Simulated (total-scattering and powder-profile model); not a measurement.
# A simulated diffractometer scan of CsCdCl₃

CsCdCl₃ in the hexagonal space group P6₃/mmc, with a = 7.418 Å and c = 18.390 Å. The scan is simulated, not measured: kinematic lines for Cu Kα₁ and Kα₂ radiation, an instrument's peak width, a microstrain of 0.1 %, a background and counting noise; each point is the mean of five steps.

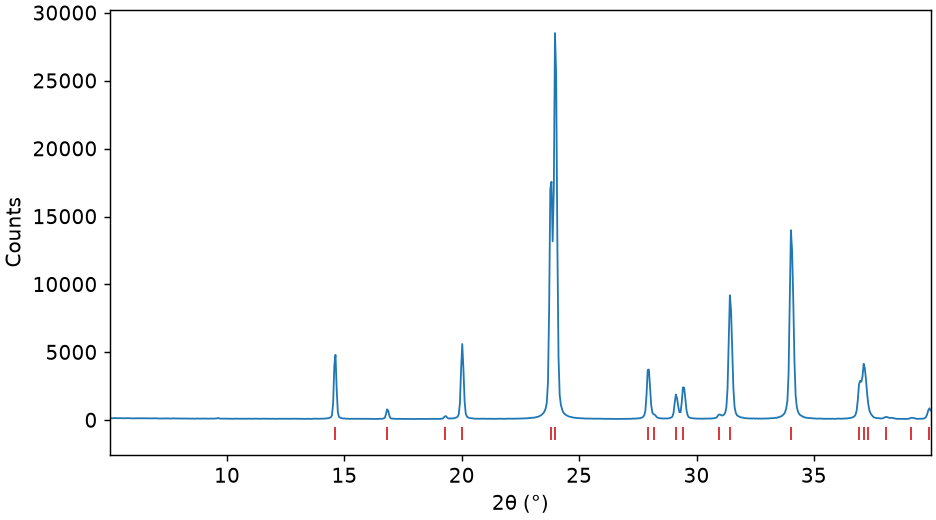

The ticks mark the lines that reach 0.4 % of the strongest. Of the 12 that reach 3 % of the strongest, 11 form maxima of their own and one merges with a neighbour. The highest peak, at 23.98°, is (110) with d = 3.709 Å. Kα₂ sets a second peak of half the height beside each line, 0.10° higher for (205) at 37.1°, where a line is 0.13° wide, so that the two merge.
